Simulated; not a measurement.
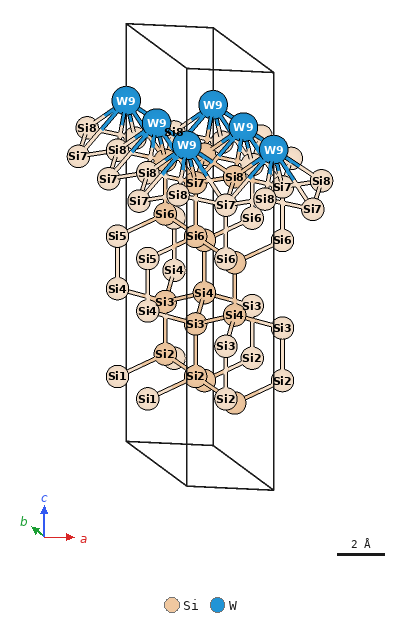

*The input geometry (ball-and-stick view of the 1 × 2 repeat of the cell, with the vacuum cut short, seen slightly off an axis; neighbours outside the cell are drawn fainter; atoms are numbered from 1 in the order of the input). An atom can appear more than once, as a periodic image.*

Near neighbours in the periodic cell (some may lie outside the picture): Si has 3 Si at 2.35 Å; Si has 4 Si at 2.34 to 2.41 Å; Si has 4 Si at 2.31 to 2.41 Å and 3 W at 3.18 Å; Si has 3 Si at 2.31 Å and 3 W at 2.74 Å; W has 6 Si at 2.74 to 3.18 Å.

# WSi$_{8}$: geometry relaxation (part 1 of 3)

System: WSi$_{8}$ (slab, 9 atoms in the cell).
Method: DFT PBEsol, scalar-relativistic, plane waves, PAW, spin-polarised.

The structure derives from a Materials Project entry. The input holds or restrains some coordinates. Forces given for the steps count only the free coordinates. It belongs to a series of runs on one base structure; here: W put at a hollow Si-Si site. Figures and captions count atoms from 1; the log counts them from 0 in places.

## The input
```yaml
crystal:
  lattice:
    - [3.8248883574, 0.0, 0.0]
    - [-1.9124441787, 3.3124504841, 0.0]
    - [0.0, 0.0, 29.2832821523]
  atoms:
    - { symbol: Si, position: [0.6666666667, 0.3333333333, 0.2902680087] }
    - { symbol: Si, position: [0.3333333333, 0.6666666667, 0.3174791265] }
    - { symbol: Si, position: [0.3333333333, 0.6666666667, 0.3982528453] }
    - { symbol: Si, position: [0.6666666667, 0.3333333333, 0.4254639631] }
    - { symbol: Si, position: [0.6666666667, 0.3333333333, 0.5060667576] }
    - { symbol: Si, position: [0.3333333333, 0.6666666667, 0.5328689074] }
    - { symbol: Si, position: [0.3333333333, 0.6666666667, 0.6152584006] }
    - { symbol: Si, position: [0.6666666667, 0.3333333333, 0.6382826944] }
    - { symbol: W, position: [0.0, 0.0, 0.6936043619], spin: 4.0 }
basis:
  ecutwfc: 420
kpoints:
  mp_grid: { grid: [9, 9, 1] }
hamiltonian:
  xc: pbesol
scf:
  occupations: { method: gaussian, width: 0.05 }
output:
  forces: true
  eigenvalues: true
  populations: true
  write_density: true
  write_potential: true
  elf: true
  volumetric_format: npy
magnetization:
  spin_polarized: true
relax:
  adjacent_minimum: "off"
  f_tol: 0.03
  max_steps: 70
  constraints: [{ sites: [0, 1, 2, 3] }]
efield:
  axis: 3
  dipole_correction: true
  ramp_width: 0.04
```

Launched with:
```bash
dft run input.yaml --threads 2 --pin off --max-ram 5120MiB --backend cpu --events-out ev --progress --plain --runs-dir out
```

## Output
```
Engine: dft, x86_64-unknown-linux-gnu
Pseudopotentials: kind: paw
Pseudopotential: Si, paw, valence charge 4, recommended cutoff 420 eV (normal), Si.paw
Pseudopotential: W, paw, valence charge 14, recommended cutoff 420 eV (normal), W.paw
Functional definition: PBEsol
  exchange = pbesol_x
  correlation = pbesol_c
Crystal: 9 atoms, lattice volume = 371.012 Å³
Basis set: ecut = 420 eV, 7249 PW (Γ), exchange–correlation on 54×54×400 points (8 copies of the dense FFT grid, shifted against one another)
Bands: 34, of which v1, the nominal top of the filled ones, is band 23 counted from 1 (22 counted from 0)
Symmetry: 6 space group operations
k-points: 12 of 81 (time reversal used)
Non-local potential: Si, projectors of the file, l = 0: 2, l = 1: 2, l = 2: 2
Non-local potential: W, projectors of the file, l = 0: 3, l = 1: 2, l = 2: 2, l = 3: 1
PAW form: soft (Blöchl's): semilocal exchange-correlation on the pseudo side does not see the compensation charge
PAW frozen core: Si, regenerated for the run's functional, and the local potential with it (the file was generated under x = pbe(κ = 0.804, μ = 0.2195149727645171), c = pbe(β = 0.06672455060314922))
PAW frozen core: W, regenerated for the run's functional, and the local potential with it (the file was generated under x = pbe(κ = 0.804, μ = 0.2195149727645171), c = pbe(β = 0.06672455060314922))
PAW one-centre angular grid: Si, 110 points (default); XC on 64 Gauss nodes
PAW one-centre angular grid: W, 590 points (default); XC on 64 Gauss nodes
Initial density: superposition of atomic densities (neutral atoms: chi_scale 0, normalization atom)
Starting moments: Σ|m| = 4 μB on 1 of 9 sites
Initial wavefunctions: pseudopotential atomic-orbital guess
Functional: x = pbesol(κ = 0.804, μ = 0.12345679012345678), c = pbesol(β = 0.046)
SCF iter   1: F=—  HF=-15222.181013 eV  |F-HF|=—  |Δ(HF+E_count)|=         —  Δρ=1.84e-2 (↑1.84e-2 ↓1.49e-2)  dr2=1.49e1  dr2_m=1.65e-1  M=3.341 μB ∫|m|=3.736 μB  β_m=1.00  ethr=3.10e-3  p=0.000 e·Å  D=1.01e-7 V/Å  ΔV_dip=-0.00 eV  dr2_dipole=5.90e0  V_vac-E_F(+/−)=6.27/6.27 eV  ⟨swp⟩=10.1  Hψ=5156  notcnv=0  defer=3
Mixer restart at iter 1: flushing history
efield: sawtooth ramp at fractional position 0.9719 (placed from the atoms, in the widest stretch of the axis that holds none; the zero of the levels goes with the place), width 0.0400; the density the first Hamiltonian is built on has a dipole p = 0.000 e·Å; the dipole correction subtracts the counter field D = 1.01e-7 V/Å, which shifts the + side's vacuum level by -0.00 eV against the − side's; the planar-averaged density in the ramp window peaks in size at 9.6e-7 e/Å³
preconditioner: auto → LDOS  [metal: Δε(μ)=0.021 eV  Ē_g=7.270 eV  σ=0.050 eV  W_gap=0.23  n_scr=34 (ndim 8)  ℏωp=11.9 eV  f_vac=0.448  D(μ)=10.59/eV (n_scr^D=86)]
spin=Collinear: LDOS preconditioning applied to the charge; magnetization (m = ρ↑ − ρ↓) channel mixes plain (no charge-response kernel on spin).
SCF iter   2: F=—  HF=-15221.606486 eV  |F-HF|=—  |Δ(HF+E_count)|=   5.75e-1  Δρ=1.17e-2 (↑1.17e-2 ↓1.09e-2)  dr2=7.00e0  dr2_m=1.81e-2  M=2.884 μB ∫|m|=3.886 μB  β_m=0.54  ethr=3.10e-3  p=0.029 e·Å  D=1.43e-2 V/Å  ΔV_dip=-0.42 eV  dr2_dipole=1.15e0  V_vac-E_F(+/−)=5.71/6.13 eV  ⟨swp⟩=2.3  Hψ=1152  notcnv=0  defer=70
density mixer auto → msr1: a metal under ldos (density of states about μ 1.05 of a free-electron gas's, 34 screened modes)
SCF iter   3: F=—  HF=-15221.163995 eV  |F-HF|=—  |Δ(HF+E_count)|=   4.42e-1  Δρ=4.61e-3 (↑4.03e-3 ↓4.61e-3)  dr2=4.49e-1  dr2_m=3.12e-2  M=2.248 μB ∫|m|=3.792 μB  β_m=0.66  ethr=3.10e-3  p=0.073 e·Å  D=3.54e-2 V/Å  ΔV_dip=-1.04 eV  dr2_dipole=2.25e-2  V_vac-E_F(+/−)=4.58/5.61 eV  ⟨swp⟩=3.3  Hψ=1478  notcnv=0  defer=106
SCF iter   4: F=—  HF=-15221.275807 eV  |F-HF|=—  |Δ(HF+E_count)|=   1.12e-1  Δρ=1.91e-3 (↑1.91e-3 ↓1.82e-3)  dr2=1.18e-1  dr2_m=6.41e-3  M=2.011 μB ∫|m|=3.599 μB  β_m=0.72  ethr=9.77e-4  p=0.049 e·Å  D=2.40e-2 V/Å  ΔV_dip=-0.70 eV  dr2_dipole=2.46e-2  V_vac-E_F(+/−)=4.63/5.34 eV  ⟨swp⟩=2.8  Hψ=1355  notcnv=0  defer=103
SCF iter   5: F=—  HF=-15221.339685 eV  |F-HF|=—  |Δ(HF+E_count)|=         —  Δρ=2.55e-3 (↑2.55e-3 ↓2.10e-3)  dr2=2.33e-2  dr2_m=1.70e-2  M=1.729 μB ∫|m|=3.300 μB  β_m=0.72  ethr=2.56e-4  p=0.038 e·Å  D=1.86e-2 V/Å  ΔV_dip=-0.54 eV  dr2_dipole=6.74e-4  V_vac-E_F(+/−)=4.58/5.13 eV  ⟨swp⟩=2.6  Hψ=1312  notcnv=0  defer=108
SCF iter   6: F=—  HF=-15221.339843 eV  |F-HF|=—  |Δ(HF+E_count)|=   1.58e-4  Δρ=1.22e-3 (↑1.22e-3 ↓1.10e-3)  dr2=5.89e-3  dr2_m=4.33e-3  M=1.627 μB ∫|m|=3.203 μB  β_m=0.86  ethr=5.05e-5  p=0.029 e·Å  D=1.41e-2 V/Å  ΔV_dip=-0.41 eV  dr2_dipole=1.92e-5  V_vac-E_F(+/−)=4.62/5.04 eV  ⟨swp⟩=2.1  Hψ=1217  notcnv=0  defer=108
SCF iter   7: F=—  HF=-15221.346603 eV  |F-HF|=—  |Δ(HF+E_count)|=   6.76e-3  Δρ=1.51e-3 (↑1.51e-3 ↓1.33e-3)  dr2=3.95e-3  dr2_m=6.61e-3  M=1.305 μB ∫|m|=2.937 μB  β_m=0.91  ethr=1.28e-5  p=0.021 e·Å  D=1.03e-2 V/Å  ΔV_dip=-0.30 eV  dr2_dipole=2.04e-3  V_vac-E_F(+/−)=4.64/4.94 eV  ⟨swp⟩=2.4  Hψ=1396  notcnv=0  defer=100
SCF iter   8: F=—  HF=-15221.354200 eV  |F-HF|=—  |Δ(HF+E_count)|=   7.60e-3  Δρ=1.10e-3 (↑1.10e-3 ↓1.06e-3)  dr2=1.14e-2  dr2_m=3.81e-3  M=0.988 μB ∫|m|=2.697 μB  β_m=0.97  ethr=8.58e-6  p=0.015 e·Å  D=7.22e-3 V/Å  ΔV_dip=-0.21 eV  dr2_dipole=4.62e-3  V_vac-E_F(+/−)=4.65/4.86 eV  ⟨swp⟩=2.3  Hψ=1458  notcnv=0  defer=100
SCF iter   9: F=—  HF=-15221.361673 eV  |F-HF|=—  |Δ(HF+E_count)|=   7.47e-3  Δρ=1.71e-3 (↑1.59e-3 ↓1.71e-3)  dr2=3.07e-2  dr2_m=8.87e-3  M=0.706 μB ∫|m|=2.468 μB  β_m=0.22  ethr=8.58e-6  p=0.014 e·Å  D=6.87e-3 V/Å  ΔV_dip=-0.20 eV  dr2_dipole=1.95e-2  V_vac-E_F(+/−)=4.67/4.87 eV  ⟨swp⟩=2.0  Hψ=1424  notcnv=0  defer=100  recentre
SCF iter  10: F=—  HF=-15221.356021 eV  |F-HF|=—  |Δ(HF+E_count)|=   5.65e-3  Δρ=8.33e-4 (↑7.80e-4 ↓8.33e-4)  dr2=8.08e-3  dr2_m=2.03e-3  M=0.908 μB ∫|m|=2.632 μB  β_m=0.64  ethr=8.58e-6  p=0.017 e·Å  D=8.24e-3 V/Å  ΔV_dip=-0.24 eV  dr2_dipole=5.50e-3  V_vac-E_F(+/−)=4.67/4.91 eV  ⟨swp⟩=2.8  Hψ=1326  notcnv=0  defer=100
SCF iter  11: F=—  HF=-15221.356480 eV  |F-HF|=—  |Δ(HF+E_count)|=   4.60e-4  Δρ=8.05e-4 (↑7.87e-4 ↓8.05e-4)  dr2=6.16e-3  dr2_m=2.09e-3  M=0.914 μB ∫|m|=2.632 μB  β_m=0.73  ethr=8.58e-6  p=0.016 e·Å  D=7.87e-3 V/Å  ΔV_dip=-0.23 eV  dr2_dipole=4.03e-3  V_vac-E_F(+/−)=4.67/4.90 eV  ⟨swp⟩=1.0  Hψ=824  notcnv=0  defer=100
SCF iter  12: F=—  HF=-15221.379624 eV  |F-HF|=—  |Δ(HF+E_count)|=   2.31e-2  Δρ=3.53e-3 (↑3.04e-3 ↓3.53e-3)  dr2=6.42e-2  dr2_m=3.59e-2  M=0.343 μB ∫|m|=2.178 μB  β_m=0.87  ethr=8.58e-6  p=0.015 e·Å  D=7.09e-3 V/Å  ΔV_dip=-0.21 eV  dr2_dipole=4.47e-2  V_vac-E_F(+/−)=4.68/4.89 eV  ⟨swp⟩=2.1  Hψ=1196  notcnv=0  defer=100  recentre
[... 93 lines of further cycles ...]
SCF iter  94: F=—  HF=-15221.355579 eV  |F-HF|=—  |Δ(HF+E_count)|=   7.54e-5  Δρ=6.68e-4 (↑6.51e-4 ↓6.68e-4)  dr2=2.02e-3  dr2_m=1.42e-3  M=0.934 μB ∫|m|=2.652 μB  β_m=0.01  ethr=2.06e-6  p=0.015 e·Å  D=7.17e-3 V/Å  ΔV_dip=-0.21 eV  dr2_dipole=1.31e-3  V_vac-E_F(+/−)=4.68/4.89 eV  ⟨swp⟩=1.0  Hψ=817  notcnv=0  defer=94
SCF iter  95: F=—  HF=-15221.355390 eV  |F-HF|=—  |Δ(HF+E_count)|=   1.88e-4  Δρ=6.96e-4 (↑6.64e-4 ↓6.96e-4)  dr2=2.44e-3  dr2_m=1.50e-3  M=0.942 μB ∫|m|=2.660 μB  β_m=0.00  ethr=2.06e-6  p=0.015 e·Å  D=7.23e-3 V/Å  ΔV_dip=-0.21 eV  dr2_dipole=1.64e-3  V_vac-E_F(+/−)=4.68/4.89 eV  ⟨swp⟩=1.1  Hψ=819  notcnv=0  defer=94
SCF iter  96: F=—  HF=-15221.355299 eV  |F-HF|=—  |Δ(HF+E_count)|=   9.17e-5  Δρ=6.76e-4 (↑6.28e-4 ↓6.76e-4)  dr2=2.55e-3  dr2_m=1.37e-3  M=0.942 μB ∫|m|=2.661 μB  β_m=0.00  ethr=2.06e-6  p=0.015 e·Å  D=7.32e-3 V/Å  ΔV_dip=-0.21 eV  dr2_dipole=1.67e-3  V_vac-E_F(+/−)=4.68/4.89 eV  ⟨swp⟩=1.0  Hψ=825  notcnv=0  defer=94
SCF iter  97: F=—  HF=-15221.355569 eV  |F-HF|=—  |Δ(HF+E_count)|=   2.70e-4  Δρ=6.68e-4 (↑5.76e-4 ↓6.68e-4)  dr2=2.97e-3  dr2_m=1.26e-3  M=0.933 μB ∫|m|=2.652 μB  β_m=0.00  ethr=2.06e-6  p=0.015 e·Å  D=7.19e-3 V/Å  ΔV_dip=-0.21 eV  dr2_dipole=2.03e-3  V_vac-E_F(+/−)=4.68/4.89 eV  ⟨swp⟩=1.2  Hψ=825  notcnv=0  defer=94
SCF iter  98: F=—  HF=-15221.356465 eV  |F-HF|=—  |Δ(HF+E_count)|=   8.97e-4  Δρ=6.63e-4 (↑6.49e-4 ↓6.63e-4)  dr2=1.13e-3  dr2_m=1.43e-3  M=0.888 μB ∫|m|=2.611 μB  β_m=0.00  ethr=2.06e-6  p=0.013 e·Å  D=6.56e-3 V/Å  ΔV_dip=-0.19 eV  dr2_dipole=5.13e-4  V_vac-E_F(+/−)=4.68/4.88 eV  ⟨swp⟩=13.1  Hψ=5762  notcnv=0
SCF iter  99: F=—  HF=-15221.361508 eV  |F-HF|=—  |Δ(HF+E_count)|=   5.04e-3  Δρ=1.64e-3 (↑1.50e-3 ↓1.64e-3)  dr2=1.20e-2  dr2_m=8.22e-3  M=0.654 μB ∫|m|=2.418 μB  β_m=0.00  ethr=2.06e-6  p=0.013 e·Å  D=6.30e-3 V/Å  ΔV_dip=-0.18 eV  dr2_dipole=7.64e-3  V_vac-E_F(+/−)=4.68/4.87 eV  ⟨swp⟩=7.0  Hψ=4884  notcnv=0  recentre
SCF iter 100: F=—  HF=-15221.355666 eV  |F-HF|=—  |Δ(HF+E_count)|=   5.84e-3  Δρ=7.35e-4 (↑6.70e-4 ↓7.35e-4)  dr2=2.25e-3  dr2_m=1.64e-3  M=0.937 μB ∫|m|=2.657 μB  β_m=0.00  ethr=2.06e-6  p=0.014 e·Å  D=6.96e-3 V/Å  ΔV_dip=-0.20 eV  dr2_dipole=1.45e-3  V_vac-E_F(+/−)=4.68/4.89 eV  ⟨swp⟩=7.8  Hψ=5139  notcnv=0
SCF iter 101: F=—  HF=-15221.356357 eV  |F-HF|=—  |Δ(HF+E_count)|=   6.91e-4  Δρ=6.77e-4 (↑6.18e-4 ↓6.77e-4)  dr2=1.96e-3  dr2_m=1.39e-3  M=0.895 μB ∫|m|=2.617 μB  β_m=0.00  ethr=2.06e-6  p=0.014 e·Å  D=6.80e-3 V/Å  ΔV_dip=-0.20 eV  dr2_dipole=1.27e-3  V_vac-E_F(+/−)=4.68/4.88 eV  ⟨swp⟩=2.0  Hψ=899  notcnv=0
SCF iter 102: F=—  HF=-15221.358210 eV  |F-HF|=—  |Δ(HF+E_count)|=   1.85e-3  Δρ=1.06e-3 (↑9.10e-4 ↓1.06e-3)  dr2=7.03e-3  dr2_m=3.21e-3  M=0.782 μB ∫|m|=2.522 μB  ethr=2.06e-6  p=0.014 e·Å  D=6.67e-3 V/Å  ΔV_dip=-0.20 eV  dr2_dipole=4.78e-3  V_vac-E_F(+/−)=4.68/4.88 eV  ⟨swp⟩=7.5  Hψ=4568  notcnv=0
Mixer restart at iter 102: flushing history
iteration 102: the SCF's residuals had fallen too slowly under its mixing. It goes on by minimising its free energy, and can end on another state than longer mixing would; under `scf.algorithm: density_mixing` no SCF does so, but by `scf.convergence.dm_fallback`
SCF iter 103: F=—  HF=-15221.398250 eV  |F-HF|=—  |Δ(HF+E_count)|=   4.00e-2  Δρ=1.81e-3 (↑6.33e-4 ↓1.81e-3)  dr2=9.41e-2  dr2_m=4.32e-3  M=-0.052 μB ∫|m|=1.760 μB  ethr=2.06e-6  p=0.008 e·Å  D=3.82e-3 V/Å  ΔV_dip=-0.11 eV  dr2_dipole=2.04e-2  V_vac-E_F(+/−)=4.70/4.81 eV  ⟨swp⟩=12.2  Hψ=8929  notcnv=0
SCF iter 104: F=—  HF=-15221.405283 eV  |F-HF|=—  |Δ(HF+E_count)|=   7.03e-3  Δρ=3.53e-4 (↑3.53e-4 ↓2.29e-4)  dr2=1.20e-2  dr2_m=1.25e-4  M=-0.146 μB ∫|m|=1.565 μB  ethr=2.06e-6  p=0.013 e·Å  D=6.39e-3 V/Å  ΔV_dip=-0.19 eV  dr2_dipole=2.05e-3  V_vac-E_F(+/−)=4.69/4.88 eV  ⟨swp⟩=10.9  Hψ=5842  notcnv=0
SCF iter 105: F=—  HF=-15221.404497 eV  |F-HF|=—  |Δ(HF+E_count)|=   7.86e-4  Δρ=1.19e-4 (↑1.19e-4 ↓4.36e-5)  dr2=2.52e-3  dr2_m=7.26e-6  M=-0.147 μB ∫|m|=1.527 μB  ethr=2.06e-6  p=0.009 e·Å  D=4.63e-3 V/Å  ΔV_dip=-0.14 eV  dr2_dipole=1.71e-3  V_vac-E_F(+/−)=4.69/4.83 eV  ⟨swp⟩=9.5  Hψ=4829  notcnv=0
SCF iter 106: F=—  HF=-15221.404451 eV  |F-HF|=—  |Δ(HF+E_count)|=   4.58e-5  Δρ=1.28e-5 (↑1.28e-5 ↓7.66e-6)  dr2=5.10e-5  dr2_m=7.39e-8  M=-0.147 μB ∫|m|=1.532 μB  ethr=2.06e-6  p=0.009 e·Å  D=4.58e-3 V/Å  ΔV_dip=-0.13 eV  dr2_dipole=4.40e-5  V_vac-E_F(+/−)=4.70/4.83 eV  ⟨swp⟩=5.7  Hψ=3014  notcnv=0
SCF iter 107: F=-15221.404449 eV  HF=-15221.404450 eV  |F-HF|=9.07e-7  |Δ(HF+E_count)|=   1.48e-6  Δρ=2.79e-6 (↑2.79e-6 ↓2.31e-6)  dr2=7.67e-7  dr2_m=2.15e-9  M=-0.147 μB ∫|m|=1.533 μB  ethr=4.89e-8  p=0.010 e·Å  D=4.71e-3 V/Å  ΔV_dip=-0.14 eV  dr2_dipole=1.66e-7  V_vac-E_F(+/−)=4.70/4.84 eV  ⟨swp⟩=13.3  Hψ=6548  notcnv=0
SCF iter 108: F=-15221.404449 eV  HF=-15221.404450 eV  |F-HF|=9.18e-7  |Δ(HF+E_count)|=  9.64e-11  Δρ=2.79e-6 (↑2.79e-6 ↓2.31e-6)  dr2=7.74e-7  dr2_m=2.14e-9  M=-0.147 μB ∫|m|=1.533 μB  ethr=1.67e-9  p=0.010 e·Å  D=4.71e-3 V/Å  ΔV_dip=-0.14 eV  dr2_dipole=1.71e-7  V_vac-E_F(+/−)=4.70/4.84 eV  ⟨swp⟩=9.6  Hψ=6132  notcnv=0
at 13 of the mixer's solves, the last at iteration 50, it left a direction of its history that read negative out of its fit and stepped the other way along it
the search or the solves at the SCF's close seem to have found levels that the self-consistency loop had missed (the run counts 1). By its estimate they hold under 1e-12 electrons; where the run keeps them, the occupations were computed again with them
SCF 1 converged in 108 iterations: F = -15221.404449 eV  dr2 = 7.74e-7
  greatest PAW one-centre occupation: 1.000 electrons in one spin orbital (limit 2), on the W atom at site 8 (counted from 0), in its partial waves of l = 0
relax step   1: F+E_penalty+E_count = -15221.40444902 eV  Δ(F+E_penalty+E_count) = +0.000e0 eV  max|allowed force component| = 3.156e0 eV/Å  Δτ_max = 0.0000 Å  (108 SCF iters, dr2 threshold 2.25e-5 eV, accepted)
Initial density: handed on by an earlier stage of this run
Starting moments: Σ|m| = 4 μB on 1 of 9 sites; this step starts from the density that it was given
Initial wavefunctions: those handed on with the density
iter 1 solved again at ethr=7.78e-4 eV; its pass at ethr=3.10e-3 eV (dr2=3.58e-1 eV) is discarded
```

The PBEsol relaxation behind this (9 atoms in its input) needed 2.9 min (wall time) on 2 threads of Intel Xeon 6975P-C (Granite Rapids), with a peak memory of 1.1 GiB. The host was shared, so the time is rough. The program was a development build.
